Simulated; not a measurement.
## Ag (R-3m): ballistic conductance

Aim: how many channels does Ag (R-3m) offer at the Fermi level along one axis?

Main program and level: unnamed code; plane-wave DFT, LDA, fully relativistic PAW files, spin-orbit coupling; ballistic transport by layer matching (Landauer), zero bias.

This is not the structure that Ag takes at ambient pressure and room temperature (fcc); it is a model or a phase of other conditions.

**1. The starting structure**

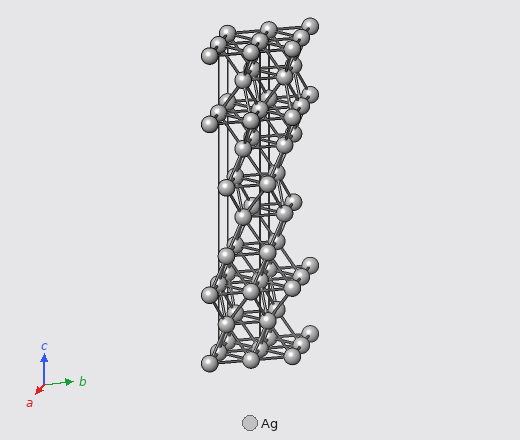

The cell as given, slightly off an axis (silver light grey). 2×2×1 cells are drawn. This picture shows the conventional cell, with its axes. Some periodic images of atoms are drawn too.

**2. The bulk crystal**

A single point of the primitive cell comes first: the pressure and the density of states show where the cell and the Fermi level stand.

File input.yaml:

```yaml
crystal:
  lattice:
    - [1.4730471633, 0.8504641763, 7.20465]
    - [-1.4730471633, 0.8504641763, 7.20465]
    - [0.0, -1.7009283525, 7.20465]
  atoms:
    - { symbol: Ag, position: [1.0, 0.0, 0.0] }
    - { symbol: Ag, position: [0.777719, 0.777719, 0.777719] }
    - { symbol: Ag, position: [0.222281, 0.222281, 0.222281] }
hamiltonian:
  xc: lda
  pseudopotentials: { kind: paw_fr }
scf:
  occupations: { method: fermi_dirac, width: 0.1 }
magnetization:
  noncollinear: true
  spin_orbit: true
kpoints:
  mp_grid: { grid: [16, 16, 16] }
output:
  dos: { projected: false, e_range: [-8, 6], de: 0.05 }
  forces: true
  stress: true
```

Run with:

```console
dft run input.yaml --threads 4 --pin off --max-ram 8192MiB --backend cpu --events-out ev --progress --plain --runs-dir out
```

Numbers of over 12 decimals in the logs are rounded to 6 here.

The log of the run:

```text
basis.fft_grid_basis auto: the FFT boxes are laid along the combinations [[1, 0, -1], [0, 1, -1], [0, 0, 1]] of the cell's own vectors, 2.946, 2.946 and 7.403 Å long. The dense box has 20×20×50 points. Along the cell's own vectors, as sized, it would have 50×50×50, 6.25 times as many. Of the 12 symmetry operations that the crystal satisfies within crystal.symmetry.tolerance (time reversal apart; of a slab, those that [...]
Engine: dft, x86_64-unknown-linux-gnu
Pseudopotentials: kind: paw_fr
Pseudopotential: Ag, paw_fr, valence charge 19, recommended cutoff 420 eV (normal), Ag.paw#standard-fr
Functional definition: SPW92
  exchange = slater_x
  correlation = pw_c
non-collinear run that drives no moment, with spin-orbit: no starting moment large enough to seed its density (crystal.atoms[].spin), no starting occupations that ask for one, no magnetisation constraint and no magnetic field, so the semilocal B_xc is pinned to zero
Crystal: 3 atoms, lattice volume = 54.155 Å³
Basis set: ecut = 420 eV, 1057 PW (Γ), FFT grids on a1−a3, a2−a3, a3
Bands: 70, of which v1, the nominal top of the filled ones, is band 57 counted from 1 (56 counted from 0)
Symmetry: 12 space group operations + 12 with time reversal
Magnetic group: BNS 166.98 (UNI 1328), of the structure as read, at distance tolerance 3.8e-5 Å
k-points: 417 of 4096
Projection manifold: j_resolved (fully-relativistic pseudo-atomic orbitals)
Non-local potential: Ag, projectors of the file, l = 0: 3, l = 1: 4, l = 2: 4, l = 3: 2
PAW form: soft (Blöchl's): semilocal exchange-correlation on the pseudo side does not see the compensation charge
PAW frozen core: Ag, regenerated for the run's functional, and the local potential with it (the file was generated under x = pbe(κ = 0.804, μ = 0.219515), c = pbe(β = 0.066725))
PAW one-centre angular grid: Ag, 590 points (default); XC on 64 Gauss nodes
Initial density: superposition of atomic densities (chi_scale 0.1, normalization cell)
Initial wavefunctions: pseudopotential atomic-orbital guess
Functional: x = slater, c = lda
SCF iter   1: F=—  HF=-22382.148408 eV  |F-HF|=—  |Δ(HF+E_count)|=         —  Δρ=8.10e-2  dr2=3.84e0  dr2_m=0.00e0 (ungated)  ethr=3.10e-3  |M|=0.00e0 ∫|m|=0.00e0 μB  |m|>n=0.0e0 m-floor=0.0e0 τ_xc=0.0e0  β_m=0.30  ⟨swp⟩=7.9  Hψ=70662  notcnv=0  defer=660
preconditioner: auto → Kerker (q_TF=auto, 2.752 Å⁻¹)  [metal: Δε(μ)=0.002 eV  Ē_g=10.529 eV  σ=0.100 eV  W_gap=0.01  n_scr=24 (ndim 8)  ℏωp=29.0 eV  f_vac=0.000  D(μ)=0.99/eV (n_scr^D=4)]
spin=Noncollinear: Kerker preconditioning applied to the charge; magnetization (m_x, m_y, m_z) channels mix plain (no charge-response kernel on spin).
SCF iter   2: F=—  HF=-22381.426751 eV  |F-HF|=—  |Δ(HF+E_count)|=   7.22e-1  Δρ=4.57e-2  dr2=1.31e0  dr2_m=0.00e0 (ungated)  ethr=3.10e-3  |M|=0.00e0 ∫|m|=0.00e0 μB  |m|>n=0.0e0 m-floor=0.0e0 τ_xc=0.0e0  β_m=0.49  ⟨swp⟩=3.0  Hψ=25190  notcnv=0  defer=2108
SCF iter   3: F=—  HF=-22381.046150 eV  |F-HF|=—  |Δ(HF+E_count)|=   3.81e-1  Δρ=1.27e-2  dr2=5.10e-2  dr2_m=0.00e0 (ungated)  ethr=2.29e-3  |M|=0.00e0 ∫|m|=0.00e0 μB  |m|>n=0.0e0 m-floor=0.0e0 τ_xc=0.0e0  β_m=0.74  ⟨swp⟩=2.0  Hψ=21849  notcnv=0  defer=2112
SCF iter   4: F=—  HF=-22381.034394 eV  |F-HF|=—  |Δ(HF+E_count)|=   1.18e-2  Δρ=1.64e-3  dr2=1.04e-3  dr2_m=0.00e0 (ungated)  ethr=8.95e-5  |M|=0.00e0 ∫|m|=0.00e0 μB  |m|>n=0.0e0 m-floor=0.0e0 τ_xc=0.0e0  β_m=0.87  ⟨swp⟩=2.7  Hψ=29753  notcnv=0  defer=2102
SCF iter   5: F=—  HF=-22381.034469 eV  |F-HF|=—  |Δ(HF+E_count)|=   7.45e-5  Δρ=6.26e-4  dr2=1.40e-4  dr2_m=0.00e0 (ungated)  ethr=1.82e-6  |M|=0.00e0 ∫|m|=0.00e0 μB  |m|>n=0.0e0 m-floor=0.0e0 τ_xc=0.0e0  β_m=0.94  ⟨swp⟩=2.4  Hψ=19914  notcnv=0  defer=2102
SCF iter   6: F=—  HF=-22381.034469 eV  |F-HF|=—  |Δ(HF+E_count)|=   1.14e-7  Δρ=1.78e-4  dr2=1.53e-5  dr2_m=0.00e0 (ungated)  ethr=2.46e-7  |M|=0.00e0 ∫|m|=0.00e0 μB  |m|>n=0.0e0 m-floor=0.0e0 τ_xc=0.0e0  β_m=0.97  ⟨swp⟩=2.2  Hψ=21763  notcnv=0  defer=2102
SCF iter   7: F=—  HF=-22381.034470 eV  |F-HF|=—  |Δ(HF+E_count)|=   7.47e-7  Δρ=6.85e-5  dr2=2.31e-6  dr2_m=0.00e0 (ungated)  ethr=2.68e-8  |M|=0.00e0 ∫|m|=0.00e0 μB  |m|>n=0.0e0 m-floor=0.0e0 τ_xc=0.0e0  β_m=0.86  ⟨swp⟩=2.1  Hψ=20944  notcnv=0  defer=2102
SCF iter   8: F=—  HF=-22381.034469 eV  |F-HF|=—  |Δ(HF+E_count)|=   4.67e-7  Δρ=2.01e-5  dr2=1.91e-7  dr2_m=0.00e0 (ungated)  ethr=4.05e-9  |M|=0.00e0 ∫|m|=0.00e0 μB  |m|>n=0.0e0 m-floor=0.0e0 τ_xc=0.0e0  β_m=0.93  ⟨swp⟩=2.0  Hψ=24101  notcnv=0  defer=2102
SCF iter   9: F=-22381.034469 eV  HF=-22381.034469 eV  |F-HF|=6.55e-10  |Δ(HF+E_count)|=   1.79e-8  Δρ=3.01e-6  dr2=4.61e-9  dr2_m=0.00e0 (ungated)  ethr=1.75e-10  |M|=0.00e0 ∫|m|=0.00e0 μB  |m|>n=0.0e0 m-floor=0.0e0 τ_xc=0.0e0  ⟨swp⟩=8.8  Hψ=54587  notcnv=0
SCF 1 converged in 9 iterations: F = -22381.034469 eV  dr2 = 4.61e-9
  greatest PAW one-centre occupation: 1.002 electrons in one spin orbital (limit 2), on the Ag atom at site 0 (counted from 0), in its partial waves of l = 0
SCF converged after 9 iterations
Magnetization: |M| = 0.0000 μB,  M = (+0.0000, +0.0000, +0.0000) μB
Absolute magnetization: 0.0000 μB (∫|m|)
  site 0: m = (+0.0000, +0.0000, +0.0000) μB, |m| = 0.0000 μB  (R = 1.21 Å)
  site 1: m = (+0.0000, +0.0000, +0.0000) μB, |m| = 0.0000 μB  (R = 1.21 Å)
  site 2: m = (+0.0000, +0.0000, +0.0000) μB, |m| = 0.0000 μB  (R = 1.21 Å)
Free energy (F): -22381.034469 eV
Harris-Foulkes:  -22381.034469 eV  (|F-HF|=6.55e-10)
Internal energy: -22381.006557 eV  (E = F + TS)
E sigma→0 (E₀):  -22381.020513 eV
Entropy (-TS):   -0.027912 eV (-9.304 meV/atom)
Fermi energy:    15.665992 eV
--- Per-component energies (eV) ---
  E_band       = -785.490145
  E_kinetic    = 1579.768805
  E_local      = -6856.052641  (includes V_loc(G=0)·N_el)
  E_nonlocal   = 255.098831
  E_hartree    = 3087.623208
  E_xc         = -549.613007
  E_vxc        = -701.937070  (∫ρ·V_xc dr)
  E_paw        = -11315.039368  (= ΣΔE_a)
  E_vpaw       = -1237.615563  (= ΣTr[D̂ρ^β])
  E_aug_tail   = 0.000812  (compensation charges beyond the density's cutoff)
  E_ewald      = -8584.979879
  E_core_change = 2.186683  (= ΣΔE_core)
  E_smearing   = -0.027912  (= −TS)
  E_closure    = -0.000000  (closes the sum)
  Σ components = -22381.034469   (vs F -22381.034469, Δ=0.00e0)
--- Forces (eV/Å), atoms counted from 1 ---
  atom   1  Ag     0.00000000    -0.00000000     0.00000000
  atom   2  Ag     0.00000000    -0.00000000    -0.00647716
  atom   3  Ag     0.00000000     0.00000000     0.00647716
  max |Σ_I F_I| component: 2.60e-18 eV/Å
--- Stress (GPa, compression-positive) ---
      -11.840790       0.000000      -0.000000
        0.000000     -11.840790       0.000000
       -0.000000       0.000000     -11.766282
  P = ⅓ Tr σ = -11.8160 GPa (-118.160 kbar)
--- Band table (eV; the first three rows and the last of 417) ---
  k-point 0: bands = [... 53 lower, 12.6343, 12.6453, 12.6453, 12.6875, 12.6875, 12.7299, 12.7299, 23.2548, ... 9 higher]
  k-point 1: bands = [... 53 lower, 12.5475, 12.6303, 12.6303, 13.0131, 13.0131, 13.2093, 13.2093, 23.0872, ... 9 higher]
  k-point 2: bands = [... 53 lower, 12.5549, 12.6339, 12.6339, 13.4190, 13.4190, 13.8967, 13.8967, 23.0614, ... 9 higher]
  k-point 416: bands = [... 53 lower, 12.3041, 12.6535, 12.6535, 12.8989, 12.8989, 15.3973, 15.3973, 18.9455, ... 9 higher]
```

Run time: 48 s. Hardware: 4 threads of Intel Xeon Platinum 8488C (Sapphire Rapids), shared host; peak memory 2.1 GiB; 3.1 min of CPU time.

Numbers from this step:

```
free energy             : -22381.0345 eV
energy at zero smearing : -22381.0205 eV
Fermi energy            : 15.67 eV
pressure                : -11.82 GPa
```

The density of states has structure finer than the step of the table below, so its rows give means over 1 eV, whole bins alone (the curve runs from -8 to 5.95 eV). Peaks (eV: height): -5.5: 12.3, -5.0: 10.7, -4.8: 14.1, -4.5: 10.8, -4.0: 12.4, -3.9: 11.5, -2.9: 12.9.

Cut short of the highest computed levels, where the bands run out. The density of states by energy, zero at the Fermi level; means over each step:

```
energy (eV)  density of states (states/eV a cell)
         -7                                 0.195
         -6                                  4.14
         -5                                  8.94
         -4                                  9.18
         -3                                  8.59
         -2                                 0.747
         -1                                 0.743
          0                                 0.857
          1                                 0.815
          2                                 0.836
          3                                 0.639
          4                                 0.728
          5                                  1.19
```

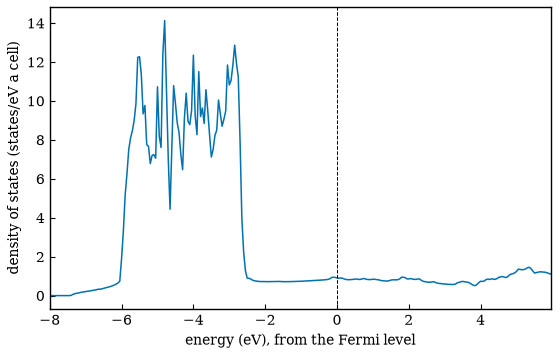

Density of states, plotted against energy.

The pressure of -12 GPa shows that this functional would shrink the cell, by an amount that the stiffness sets; the lattice is kept as given.

**3. Current along the normal of (001)**

The cell is set up so that its first two vectors span the (001) plane. A perfect crystal passes every channel, so the count of right-moving states at the Fermi level is the result. The mesh across the current, 28×28, is finer than the density's, because channels open and close sharply across the zone. Energies from -0.27 to 0.27 eV in steps of 0.036 eV cover the slope of the Fermi function at 300 K, so the program can form a conductance.

This run holds the same structure in another cell (a 7.403 → 2.946 Å, b 7.403 → 2.946 Å, α 23.0 → 101.5°, β 23.0 → 78.5°, γ 23.0 → 120.0°).

input.yaml, the sections that differ from step 2:

```yaml
crystal:
  lattice:
    - [2.9460943266, 0.0, 0.0]
    - [-1.4730471633, 2.5513925288, 0.0]
    - [1.4730471633, -0.8504641763, 7.20465]
  atoms:
    - { symbol: Ag, position: [0.0, 0.0, 0.0] }
    - { symbol: Ag, position: [0.222281, 0.777719, 0.333157] }
    - { symbol: Ag, position: [0.777719, 0.222281, 0.666843] }
kpoints:
  mp_grid: { grid: [15, 15, 6] }
output:
  transmission:
    leads: [[0, 0]]
    kmesh: [28, 28]
    e_range: [-0.27, 0.27]
    de: 0.036
# hamiltonian, scf, magnetization: as in step 2
```

The log of the run:

```text
Warning: crystal.symmetry: narrowed to the stabiliser of the k-point mesh — unitary ops 12 → 4, anti-unitary 12 → 4; excluded 16 operations that carry a point of the 15×15×6 mesh (shift [0, 0, 0]) off the mesh (the run samples exactly the mesh kpoints.mp_grid names, as under crystal.symmetry.detect: false, and its converged state has the mesh's symmetry, not the crystal's; ε∞, the Born charges and the force constants [...]
[...]
Crystal: 3 atoms, lattice volume = 54.155 Å³
Basis set: ecut = 420 eV, 1057 PW (Γ)
Bands: 70, of which v1, the nominal top of the filled ones, is band 57 counted from 1 (56 counted from 0)
Symmetry: 4 space group operations + 4 with time reversal
k-points: 368 of 1350
Projection manifold: j_resolved (fully-relativistic pseudo-atomic orbitals)
[...]
SCF iter   1: F=—  HF=-22382.151500 eV  |F-HF|=—  |Δ(HF+E_count)|=         —  Δρ=8.12e-2  dr2=3.86e0  dr2_m=0.00e0 (ungated)  ethr=3.10e-3  |M|=0.00e0 ∫|m|=0.00e0 μB  |m|>n=0.0e0 m-floor=0.0e0 τ_xc=0.0e0  β_m=0.30  ⟨swp⟩=7.8  Hψ=62078  notcnv=0  defer=594
[...]
SCF iter   9: F=-22381.032484 eV  HF=-22381.032484 eV  |F-HF|=1.04e-9  |Δ(HF+E_count)|=   3.26e-8  Δρ=3.00e-6  dr2=4.65e-9  dr2_m=0.00e0 (ungated)  ethr=1.75e-10  |M|=0.00e0 ∫|m|=0.00e0 μB  |m|>n=0.0e0 m-floor=0.0e0 τ_xc=0.0e0  ⟨swp⟩=2.0  Hψ=24869  notcnv=0
SCF 1 converged in 9 iterations: F = -22381.032484 eV  dr2 = 4.65e-9
[...]
transmission: 198 of 1899 steps passed
transmission: 387 of 1899 steps passed
[...]
transmission: 1899 of 1899 steps passed
SCF converged after 9 iterations
Magnetization: |M| = 0.0000 μB,  M = (+0.0000, +0.0000, +0.0000) μB
Absolute magnetization: 0.0000 μB (∫|m|)
  site 0: m = (+0.0000, +0.0000, +0.0000) μB, |m| = 0.0000 μB  (R = 1.21 Å)
  site 1: m = (+0.0000, +0.0000, +0.0000) μB, |m| = 0.0000 μB  (R = 1.21 Å)
  site 2: m = (+0.0000, +0.0000, +0.0000) μB, |m| = 0.0000 μB  (R = 1.21 Å)
Free energy (F): -22381.032484 eV
[...]
Internal energy: -22381.003280 eV  (E = F + TS)
E sigma→0 (E₀):  -22381.017882 eV
Entropy (-TS):   -0.029204 eV (-9.735 meV/atom)
Fermi energy:    15.733191 eV
[...]
--- Band table (eV; the first three rows and the last of 368) ---
  k-point 0: bands = [... 53 lower, 12.6344, 12.6418, 12.6418, 12.6884, 12.6884, 12.7306, 12.7306, 23.2541, ... 9 higher]
  k-point 1: bands = [... 53 lower, 12.5451, 12.5672, 12.5672, 12.8035, 12.8035, 13.6482, 13.6482, 21.3450, ... 9 higher]
  k-point 2: bands = [... 53 lower, 12.4061, 12.6285, 12.6285, 12.8727, 12.8727, 14.7810, 14.7810, 19.7235, ... 9 higher]
  k-point 367: bands = [... 53 lower, 13.1031, 15.5553, 15.5553, 15.7731, 15.7731, 17.5814, 17.5814, 20.0503, ... 9 higher]
--- Transmission ---
  basis      : 61 plane waves across, 9 finite elements along
  points     : 211, standing for a mesh of 28 x 28
  filling    : by the input's occupations and mesh, since the crystals that have channels conduct as metals do. If one of these is a semiconductor, that mesh has misplaced its level
  energies   : 16 from -0.270000 to 0.270000 eV about the Fermi level, 0.036000 eV apart; the leads are filled to 0.000000 eV, and channels, transmission and decay are at 0.018000 eV
  crystal 0  : Ag3, at the sites [0, 0], period 7.2046 Å: whole cells are its period
    offset         : up to 0.0000 Å between an atom of the period and one for which it stands
    filled         : 28.2 meV over the level at which it is neutral
    channels       : 1.538265e0 of both spins
    conductance    : 7.9952e14 S/m² at 300 K; may be off by some 0.0 % by where its bands' edges are placed, 4.4 % from the k-mesh, 0.5 % from the distance to neutral
    slowest decay  : 0.0010 /Å at (0.3929, 0.1071)
```

Wall time 5 min (4 threads); peak memory 1.9 GiB.

Numbers from this step:

| Item | Value |
| --- | --- |
| free energy | -22381.0325 eV |
| energy at zero smearing | -22381.0179 eV |
| Fermi energy | 15.73 eV |
| cell area | 7.517 Å² |
| ballistic conductance of the lead | 8.00e14 S/m² |
| estimated errors of the lead's conductance | 0, 4.4, 0.5 % (band edges, k-mesh, distance from neutral) |
| lead conductance per cell | 0.7756 G₀ |

Both spins together. Open channels, zone mean, lead against energy, zero at the Fermi level:

```csv
energy (eV),"open channels, zone mean, lead"
-0.270,1.56
-0.234,1.56
-0.198,1.55
-0.162,1.53
-0.126,1.56
-0.090,1.56
-0.054,1.49
-0.018,1.55
0.018,1.54
0.054,1.60
0.090,1.61
0.126,1.61
0.162,1.63
0.198,1.66
0.234,1.65
0.270,1.68
```

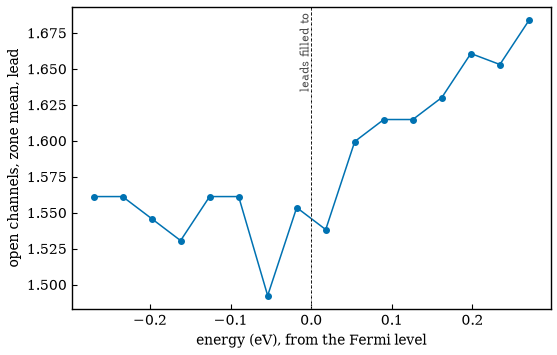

Open channels, zone mean, lead, plotted against energy.

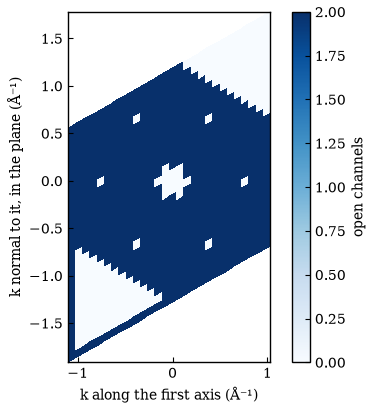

Open channels over k1 and k2. At -0.0180 eV from the Fermi level (the log's summary may quote the solved energy on the other side of it), spin spinor.

Spin spinor, k parallel (0, 0); listed up to 1.5 Å⁻¹. Im kz of the slowest decaying states against energy, zero at the Fermi level:

```csv
energy (eV),decay 1 (Å⁻¹),decay 2 (Å⁻¹),decay 3 (Å⁻¹),decay 4 (Å⁻¹)
-0.270,0.0417,0.940,0.943,0.991
-0.234,0.0518,0.943,0.946,0.993
-0.198,0.0600,0.946,0.949,0.996
-0.162,0.0670,0.949,0.951,0.998
-0.126,0.0732,0.952,0.954,1.00
-0.090,0.0788,0.955,0.957,1.00
-0.054,0.0838,0.958,0.959,1.01
-0.018,0.0885,0.960,0.962,1.01
0.018,0.0928,0.963,0.964,1.01
0.054,0.0967,0.966,0.967,1.01
0.090,0.100,0.968,0.969,1.01
0.126,0.104,0.971,0.971,1.02
0.162,0.107,0.973,0.974,1.02
0.198,0.110,0.976,0.976,1.02
0.234,0.113,0.978,0.978,1.02
0.270,0.116,0.980,0.981,1.03
```

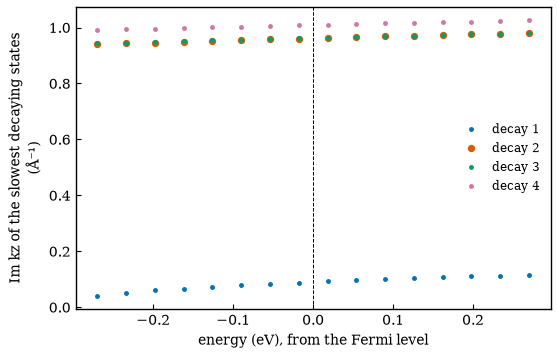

Im kz of the slowest decaying states, plotted against energy.

(Part 1 of 2 ends here.)

[Logs are printed without paths, hosts, clocks, repeated set-up lines and the standing remarks that a program may print on its own settings, such as how far it seeks lower states.]

[Hosts, paths, dates, database ids (printed as entryN), source tags and the programs' standing remarks are cut or masked in the printed files.]
